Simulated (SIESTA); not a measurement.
# Energy of GdSe along an even scaling of the cell

System: GdSe (Fm-3m, 2 atoms in the cell).
Method: Kohn-Sham DFT of a periodic cell, PBE, PseudoDojo 0.4 standard with PseudoDojo 3+ lanthanides (4f in the core), converted to PSML, spin-polarised (SIESTA 5.4.2).

The 7 runs differ only in the geometry, by an even scaling of the cell at fixed fractional positions. The structure derives from an entry of the Crystallography Open Database.

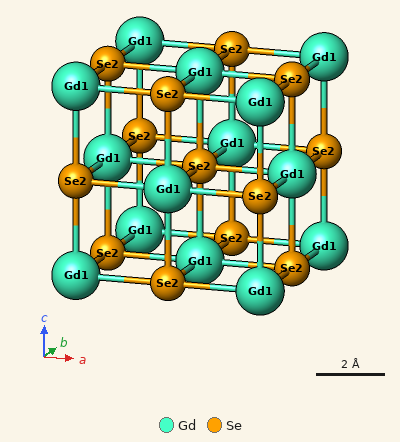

Figure 1. The structure of run 4 (ball-and-stick view of the cell 4 times as large as that of the calculation, set on its symmetry axes, seen slightly off an axis; atoms are numbered from 1 in the order of the input).

**Input file of run 4**
```
SystemName                      GdSe
SystemLabel                     GdSe
NumberOfSpecies                 2
NumberOfAtoms                   2
%block ChemicalSpeciesLabel
  1  64 Gd
  2  34 Se
%endblock ChemicalSpeciesLabel
%include structure.fdf

%block kgrid.MonkhorstPack
    8   0   0  0.0
    0   8   0  0.0
    0   0   8  0.0
%endblock kgrid.MonkhorstPack
XC.Functional                   GGA
XC.Authors                      PBE
PAO.BasisSize                   DZP
PAO.EnergyShift                 0.002 Ry
Mesh.Cutoff                     800 Ry
Spin                            polarized
%block DM.InitSpin
    1   7.000
    2   0.000
%endblock DM.InitSpin
OccupationFunction              FD
ElectronicTemperature           0.05 eV
MaxSCFIterations                200
SCF.MustConverge                false
SCF.Mixer.Method                Pulay
SCF.Mixer.Weight                0.1
SCF.Mixer.History               10
SCF.DM.Tolerance                5.0e-05
SCF.H.Tolerance                 1.0e-03 eV
WriteForces                     true
Charge.Mulliken                 end
Charge.Hirshfeld                end
Charge.Voronoi                  end
SaveRho                         true
SaveElectrostaticPotential      true
%block SyntheticAtoms
  1
  6 6 5 5
  2.0 0.0 1.0 0.0
%endblock SyntheticAtoms
%block PAO.Basis
  Gd 5
  n=5 0 1
    3.820
  n=6 0 2
    9.500 0.000
  n=5 1 1
    4.584
  n=6 1 1
    9.500
  n=5 2 2
    8.968 0.000
%endblock PAO.Basis
```

**File structure.fdf of run 4**
```
LatticeConstant                 1.0 Ang
%block LatticeVectors
     0.0000000000     2.8855000000     2.8855000000
     2.8855000000     0.0000000000     2.8855000000
     2.8855000000     2.8855000000     0.0000000000
%endblock LatticeVectors
AtomicCoordinatesFormat         Fractional
%block AtomicCoordinatesAndAtomicSpecies
     0.0000000000     0.0000000000     0.0000000000  1  Gd
     0.5000000000     0.5000000000     0.5000000000  2  Se
%endblock AtomicCoordinatesAndAtomicSpecies
```

Command:
```bash
siesta GdSe.fdf > GdSe.out 2>&1
```

Run 3 has the same physical settings and fractional positions; its lattice vectors (Å) are:
```
   0.000000    2.866134    2.866134
   2.866134    0.000000    2.866134
   2.866134    2.866134    0.000000
```

**Results, with one run withheld**

```tsv
run	volume per atom (Å³)	free energy per atom, from the lowest run given (meV)	pressure (GPa)
1	22.583	91.02	11.44
2	23.064	60.42	8.99
3	23.544	?	?
4	24.025	19.37	4.79
5	24.505	7.90	2.92
6	24.986	1.57	1.31
7	25.466	0.00	−0.21
```

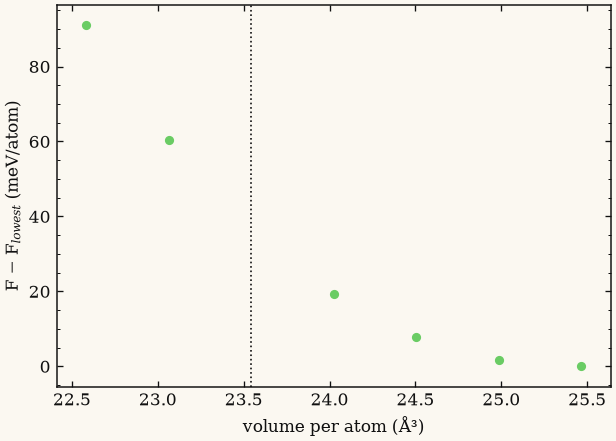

Figure 2. Free energy per atom of the runs given; the dotted line marks run 3.

Fit the runs given and predict run 3.

A cubic polynomial in V^(−2/3) (the Birch–Murnaghan form), fitted to the 6 runs given, misses them by at most 0.05 meV per atom. With x = V^(−2/3) − 0.11996 Å⁻², it reads F = 18.153 + 8662.4 x + 1.029e+06 x² − 4.5231e+05 x³ (meV per atom). At run 3 it gives 36.76 meV per atom, and the run itself gives 36.69. The slope of the fit gives a pressure −dF/dV of 6.80 GPa there, and the run prints 6.84 GPa. The fit has its minimum at 25.389 Å³ per atom, where V d²F/dV² gives 77.8 GPa: the bulk modulus at this level, since symmetry fixes the shape and the positions.

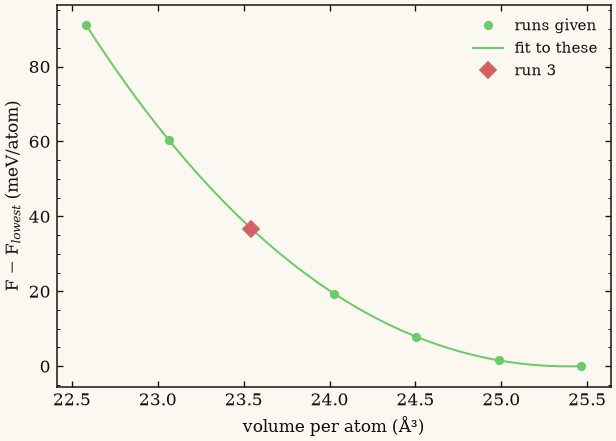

Figure 3. The fit and the withheld run.

**Some lines of the output (run 3)**
```
[...]
outcell: Cell volume (Ang**3)        :     47.0890
stepf: Fermi-Dirac step function
siesta: Etot    =     -4433.440929
siesta: FreeEng =     -4433.448439
        iscf     Eharris(eV)        E_KS(eV)     FreeEng(eV)     dDmax    Ef(eV) dHmax(eV)
siesta: E_KS(eV) =            -4433.6777
siesta: E_KS - E_eggbox =     -4433.6777
siesta: Etot    =     -4433.677674
siesta: FreeEng =     -4433.689597
siesta:         Fermi =      -3.752938
siesta: Cell volume =         47.088983 Ang**3
    Orbital volume contribution        =           3.160675 eV
```

Notes: Points of doubt noted for this run: mulliken charges of long orbitals; trivalent lanthanide file without f moment. With a small basis of atomic orbitals these values can differ much from converged plane-wave results.

Cost: 7 timed runs behind this (PBE single point; inputs of 2 atoms) needed 2.6 to 3.2 min of wall time each (median 3 min), on one thread of Arm Neoverse V1. Launch command of the longest: `siesta < GdSe.fdf > GdSe.out 2>&1`. The hosts were shared with other jobs, which can slow a run.
